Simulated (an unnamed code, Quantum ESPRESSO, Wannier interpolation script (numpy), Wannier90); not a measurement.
# Berry curvature and Hall response of FeCo, part 3 of 4

Wanted: a Wannier model of FeCo with spin–orbit coupling, checked against the run, and its Hall response.

Quantum ESPRESSO and Wannier90; PBEsol, plane waves, spinors with spin–orbit coupling; Wannier interpolation.

So far. Step 2 (Self-consistent run): The run ends ferromagnetic, in the typed pattern.

## (9) Berry-phase sums

Level of this step: Wannier interpolation of PBEsol plane-wave DFT on spinors with spin-orbit coupling, PseudoDojo norm-conserving fully relativistic potentials; rigid bands, intrinsic parts; majority spin along the axis (Wannier interpolation script (numpy)).

The Berry curvature peaks sharply where spin–orbit coupling splits states near the Fermi energy, so the sum is repeated on finer meshes, and a temperature smooths the occupation step.

A script takes Wannier90's subspace and gauge as they are, with no iterations of its own, and reads the exact spin matrices. Pairs of states closer than 0.02 eV are damped in the spin and orbital sums (the key broadening serves the optics alone). Meshes are rounded to multiples of the Wannier mesh, and the results are averaged over the point group, which imposes its zeros and equalities. Vectors are given as (σ_yz, σ_zx, σ_xy). The axis is that of the majority spin, which the programs print as a positive magnetization (up less down electrons); the magnetic moment of electrons points against their spin, so papers that count along it give the other sign.

berry.in

```
seed = w
model = wannier90
reduce_mesh = true
fermi_energy = 18.58383
temperature = 300
threads = 2
electrons = 17
moments = 0.000 -0.000 2.621  -0.000 0.000 1.795
meshes = 18 18 12  36 36 24  54 54 36
outer_window = 9.31 69.14
frozen_window = 9.31 21.58
broadening = 0.05
plane = -0.0 -0.5 -0.5  0 1 0  0 0 1
plane_points = 61
node_window = 0.2
node_mesh = 14
```

On the command line:

```
> python berry.py berry.in
```

What it wrote:

```text
Wannier interpolation of Berry-phase quantities

 bands 74, functions 36, k-points 144 (6 6 4), neighbours 8
 states in the outer window: 61 to 73; frozen: 20 to 24
 subspace: Omega_I = 19.5642 A^2 [...]; least singular value of the projections 2.36e-01; [...]; share on the trial orbitals 0.9816
 total spread 35.8942 A^2
   n      centre (A)                     spread (A^2)
   1    1.4167    0.0000    1.9973     1.6449
   2    1.4167    0.0000    1.9973     1.6774
   3    1.4167    0.0000    1.9973     1.6102
   4    1.4167    0.0000    1.9973     1.6618
   5    1.4167    0.0000    1.9973     1.5737
   6    1.4167    0.0000    1.9973     1.6144
[...]
sums are averaged over 8 operations of the point group (4 with time reversal)
 Fermi level of the model for 17 electrons at 300 K: 18.5517 eV (-32 meV from the typed one)
 model ready after 9 s

 anomalous Hall conductivity at the Fermi level (S/cm)
   mesh            T = 0: yz          zx          xy    |  T: yz          zx          xy       seconds   points summed
   18   18   12          0.0         0.0      -583.4  |         0.0         0.0      -577.1       5.4      3888
   36   36   24          0.0         0.0     -1245.4  |         0.0         0.0      -850.0      10.1      7488
   54   54   36          0.0         0.0      -879.2  |         0.0         0.0      -835.4      24.4     18000
 mesh 18 18 12: spin Hall z:xy x:yz y:zx     -34.6     949.8     676.2; orbital    1556.5     286.5    1968.9; Nernst   0.000   0.000   1.252
 mesh 36 36 24: spin Hall z:xy x:yz y:zx    -200.8     798.7     569.3; orbital    1484.6     421.2    1900.1; Nernst   0.000   0.000   0.889
 mesh 54 54 36: spin Hall z:xy x:yz y:zx    -143.9     834.3     412.2; orbital    1458.5     379.2    1914.8; Nernst   0.000   0.000   0.995
 largest part removed by the averaging on the shifted mesh 18 18 12 (noise of model and mesh): ahc 43, shc 115, ohc 197

 at the Fermi level, T = 300 K: states below 16.997, density of states 1.699 /eV a cell
 anomalous Nernst conductivity yz zx xy (A/(m K)):     0.000     0.000     0.995
 plasma energies xx yy zz (eV):    6.544    6.532    6.202
 spin moment of the model (muB):    0.000    0.000    4.386
 orbital moment about the atoms (muB):   0.0000   0.0000   0.1495
 spin Hall conductivity ((hbar/e) S/cm); rows current, columns field
   x         0.0        0.0        0.0
             0.0        0.0      834.3
             0.0     -274.9        0.0
   y         0.0        0.0     -391.7
             0.0        0.0        0.0
           412.2        0.0        0.0
   z         0.0     -143.9        0.0
           121.9        0.0        0.0
             0.0        0.0        0.0
 orbital (atom-centred) Hall conductivity ((hbar/e) S/cm); rows current, columns field
   x         0.0        0.0        0.0
             0.0        0.0      379.2
             0.0    -1826.5        0.0
   y         0.0        0.0    -2226.6
             0.0        0.0        0.0
          1914.8        0.0        0.0
   z         0.0     1458.5        0.0
         -1353.5        0.0        0.0
             0.0        0.0        0.0
[...]
curvature map on 61 x 61 points: largest |Omega| x y z (A^2)       54.3       19.0      155.2

 touching points of neighbouring bands within 0.2 eV: 28 found (13 s; the search isn't exhaustive)
    k (fractional)              lower band  E-EF (eV)  Chern number
   0.3112   0.3114   0.0000       16      -0.023 line or unresolved
   0.2201   0.0851   0.0000       18      -0.132 line or unresolved
   0.0851   0.2201   0.0000       18      -0.132 line or unresolved
  -0.3507   0.1638  -0.5000       19      -0.031 line or unresolved
   0.1638  -0.3507  -0.5000       19      -0.031 line or unresolved
  -0.0056   0.0159   0.0000       18       0.001 line or unresolved
  -0.0159   0.0115   0.0000       18      -0.017 line or unresolved
  -0.1909   0.3603   0.5000       17      -0.064 line or unresolved
   0.3603  -0.1909   0.5000       17      -0.064 line or unresolved
   0.2587   0.2587   0.2488       17       0.031 line or unresolved
   0.2587   0.2587  -0.2488       17       0.031 line or unresolved
  -0.3081   0.2682  -0.5000       18      -0.151 line or unresolved
   0.2682  -0.3081  -0.5000       18      -0.151 line or unresolved
  -0.0514   0.0937  -0.5000       19      -0.157 line or unresolved
   0.0937  -0.0514  -0.5000       19      -0.157 line or unresolved
  -0.3519   0.1924  -0.5000       19      -0.052 line or unresolved
   0.1924  -0.3519  -0.5000       19      -0.052 line or unresolved
   0.2867  -0.4229   0.0000       16      -0.138 line or unresolved
  -0.4229   0.2867   0.0000       16      -0.138 line or unresolved
  -0.0104  -0.2717   0.0000       18       0.122 line or unresolved
  -0.2717  -0.0104   0.0000       18       0.122 line or unresolved
   0.0276   0.4985   0.4767       16       0.000 line or unresolved
   0.4985   0.0276   0.4767       16       0.000 line or unresolved
  -0.2390   0.2390   0.1930       18       0.173       +1
   0.2390  -0.2390   0.1930       18       0.173       +1
  -0.2390   0.2390  -0.1930       18       0.173       -1
   0.2390  -0.2390  -0.1930       18       0.173       -1
   0.4962  -0.4854   0.0000       15      -0.070 line or unresolved

 done after 69 s
```

The job ended after 69 s (2 threads of Arm Neoverse V1, shared host; peak memory 0.55 GiB; 1.9 min of CPU time).

Counting electrons on the dense mesh moves the Fermi energy by -32 meV from the typed one; the mesh and smearing of the self-consistent run and the miss of the model all enter. All sums of the script use the moved value.

The model follows the run's bands within 1.5 eV of the Fermi energy to 13 meV r.m.s. and 105 meV at worst, inside the 50 and 400 meV that were set as limits.

On the meshes from coarse to fine the Hall conductivity along the spin axis at 300 K reads -577, -850 and -835 S/cm. The last step changes it by about 2 %.

On the meshes from coarse to fine the spin Hall component z:xy at 300 K reads -35, -201 and -144 (hbar/e) S/cm. The last step changes it by about 40 %, so the sum is not converged.

T = 300 K, mesh [54, 54, 36]. Table of anomalous Hall conductivity, xy by shift of the Fermi energy, zero at the neutral filling:

```
shift of the Fermi energy (eV)  anomalous Hall conductivity, xy (S/cm)
                         -1.50                                    -408
                         -1.25                                    -633
                         -1.00                                    -619
                         -0.75                                    -894
                         -0.50                                   -1285
                         -0.25                                    -502
                          0.00                                    -835
                          0.25                                    -626
                          0.50                                    -112
                          0.75                                    -412
                          1.00                                   -52.3
                          1.25                                    50.8
                          1.50                                     383
```

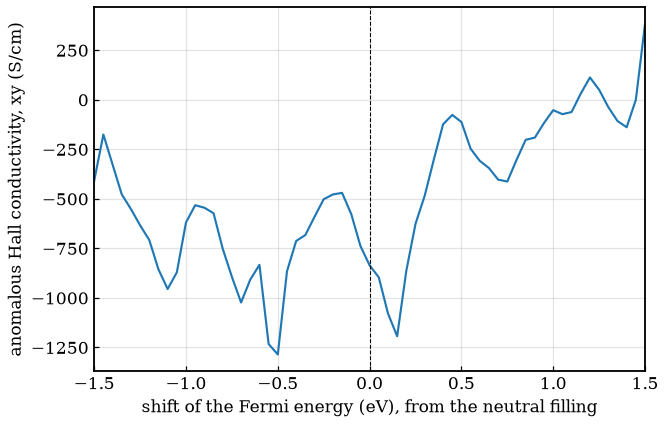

Anomalous Hall conductivity, xy, plotted against shift of the Fermi energy.

T = 300 K, mesh [54, 54, 36]. Table of anomalous Nernst conductivity, xy by shift of the Fermi energy, zero at the neutral filling:

```
shift of the Fermi energy (eV)  anomalous Nernst conductivity, xy (A/(m K))
                          -1.4                                         2.36
                          -1.2                                         1.72
                          -1.0                                        -2.58
                          -0.8                                         2.34
                          -0.6                                         2.07
                          -0.4                                        -1.19
                          -0.2                                       -0.245
                           0.0                                        0.995
                           0.2                                        -4.35
                           0.4                                        -1.55
                           0.6                                        0.695
                           0.8                                        -1.66
                           1.0                                       -0.263
                           1.2                                       -0.205
                           1.4                                       -0.428
```

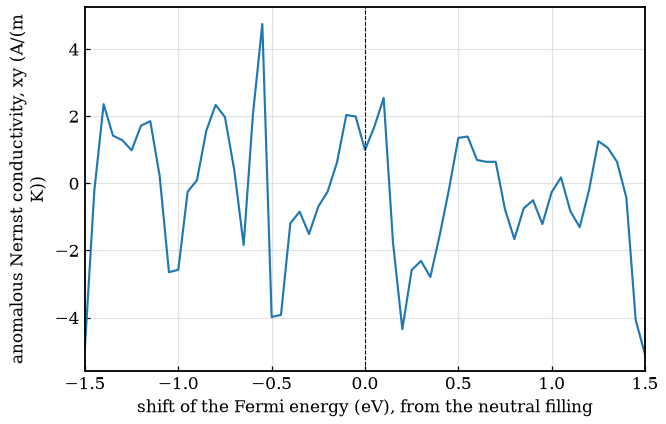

Anomalous Nernst conductivity, xy, plotted against shift of the Fermi energy.

Bands and moments of 0 K. Anomalous Nernst conductivity, xy against T:

```
T (K)  anomalous Nernst conductivity, xy (A/(m K))
   50                                        0.272
  100                                       -0.299
  150                                       -0.263
  200                                        0.085
  300                                        0.995
  400                                         1.77
  500                                         2.25
```

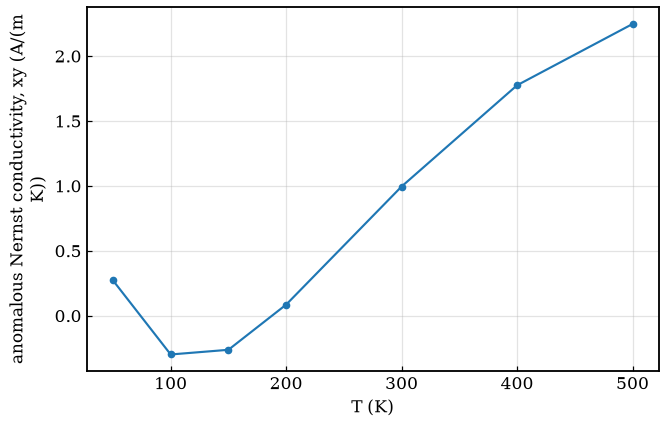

Anomalous Nernst conductivity, xy against T.

T = 300 K, mesh [54, 54, 36]. Table of spin Hall conductivity, z:xy by shift of the Fermi energy, zero at the neutral filling:

```
shift of the Fermi energy (eV)  spin Hall conductivity, z:xy ((hbar/e) S/cm)
                          -1.4                                           210
                          -1.2                                          -115
                          -1.0                                           188
                          -0.8                                           262
                          -0.6                                           175
                          -0.4                                          -5.6
                          -0.2                                           -23
                           0.0                                          -144
                           0.2                                         -65.6
                           0.4                                          27.7
                           0.6                                         0.800
                           0.8                                          -0.8
                           1.0                                          66.7
                           1.2                                           217
                           1.4                                          82.7
```

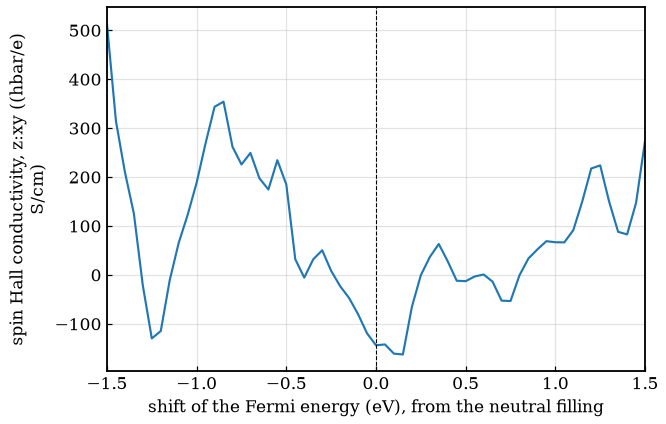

Spin Hall conductivity, z:xy against shift of the Fermi energy.

The orbital current is built from atom-centred L of all projected shells; its size, and at times its sign, hang on that choice and on the model.

T = 300 K, mesh [54, 54, 36]. The orbital Hall conductivity, z:xy by shift of the Fermi energy, zero at the neutral filling:

```
shift of the Fermi energy (eV)  orbital Hall conductivity, z:xy ((hbar/e) S/cm)
                          -1.4                                             3026
                          -1.2                                             2243
                          -1.0                                             1867
                          -0.8                                             1702
                          -0.6                                             1508
                          -0.4                                             1213
                          -0.2                                             1302
                           0.0                                             1459
                           0.2                                             1623
                           0.4                                             1371
                           0.6                                              806
                           0.8                                              410
                           1.0                                              928
                           1.2                                             1957
                           1.4                                             2130
```

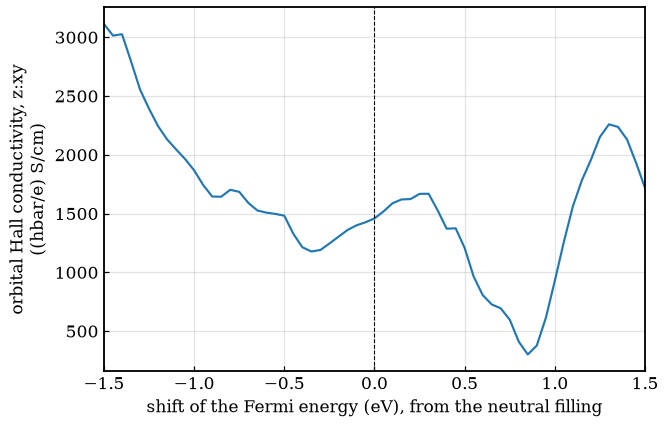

Orbital Hall conductivity, z:xy, plotted against shift of the Fermi energy.

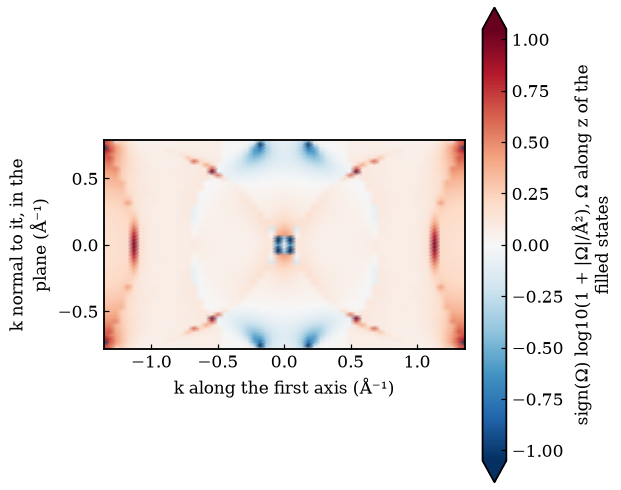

Sign(Ω) log10(1 + |Ω|/Å²), Ω along z of the filled states over k along [0.0, 1.0, 0.0] and k along [0.0, 0.0, 1.0].

Touching points found near the Fermi energy:

```
     k1       k2       k3  lower band of the model  E - EF (eV)  Chern number (0: line or unresolved)
 0.3112   0.3114        0                       16       -0.023                                     0
 0.2201   0.0851        0                       18       -0.132                                     0
 0.0851   0.2201        0                       18       -0.132                                     0
-0.3507   0.1638     -0.5                       19       -0.031                                     0
 0.1638  -0.3507     -0.5                       19       -0.031                                     0
-0.0056   0.0159        0                       18        0.001                                     0
-0.0159   0.0115        0                       18       -0.017                                     0
-0.1909   0.3603      0.5                       17       -0.064                                     0
 0.3603  -0.1909      0.5                       17       -0.064                                     0
 0.2587   0.2587   0.2488                       17        0.031                                     0
 0.2587   0.2587  -0.2488                       17        0.031                                     0
-0.3081   0.2682     -0.5                       18       -0.151                                     0
 0.2682  -0.3081     -0.5                       18       -0.151                                     0
-0.0514   0.0937     -0.5                       19       -0.157                                     0
 0.0937  -0.0514     -0.5                       19       -0.157                                     0
-0.3519   0.1924     -0.5                       19       -0.052                                     0
 0.1924  -0.3519     -0.5                       19       -0.052                                     0
 0.2867  -0.4229        0                       16       -0.138                                     0
-0.4229   0.2867        0                       16       -0.138                                     0
-0.0104  -0.2717        0                       18        0.122                                     0
-0.2717  -0.0104        0                       18        0.122                                     0
 0.0276   0.4985   0.4767                       16            0                                     0
 0.4985   0.0276   0.4767                       16            0                                     0
 -0.239    0.239    0.193                       18        0.173                                     1
  0.239   -0.239    0.193                       18        0.173                                     1
 -0.239    0.239   -0.193                       18        0.173                                    -1
  0.239   -0.239   -0.193                       18        0.173                                    -1
 0.4962  -0.4854        0                       15        -0.07                                     0
```

Lorentzian half width 0.05 eV; sound only where both levels lie in the frozen window. Interband conductivity against photon energy:

```
photon energy (eV)  Re xx (S/cm)  Re yy (S/cm)  Re zz (S/cm)  Re xy (S/cm)  Im xy (S/cm)
             0.000          2501          2842          6597          -630             0
             0.500          2615          3153          2703          -267           -90
             1.000          4365          4307          3936          -217          -152
             1.500          6320          5398          5853          -208          -218
             2.000          6725          6880          6704          -107          -335
             2.500          6845          7467          8103            59          -278
             3.000          7673          7055          7655            89          -154
             3.500          6563          7096          6642            96          -123
             4.000          4245          4296          4659            86           -91
             4.500          3257          2867          3021            82           -64
             5.000          3095          2837          2915            70           -53
             5.500          3149          3129          3129            83           -47
             6.000          2788          2983          2897           104           -35
```

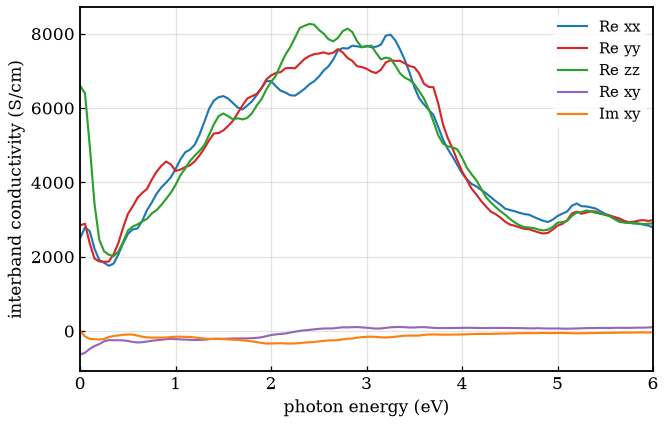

Interband conductivity against photon energy.

(Part 3 of 4 ends here.)

[Logs and program files are shortened in this print: banners, set-up blocks, solver, clock and traceback lines can be left out without a mark of their own.]

[Logs are printed without paths, hosts, clocks, repeated set-up lines and the standing remarks that a program may print on its own settings, such as how far it seeks lower states.]

[Hosts, paths, dates, database ids (printed as entryN), source tags and the programs' standing remarks are cut or masked in the printed files.]

[Where a cell is said to come from a database of computed structures, the database is the Materials Project.]

[Lattice constants of own cells that a recipe calls measured were typed without a cited source.]

[This study's Quantum ESPRESSO runs used version 7.5.]
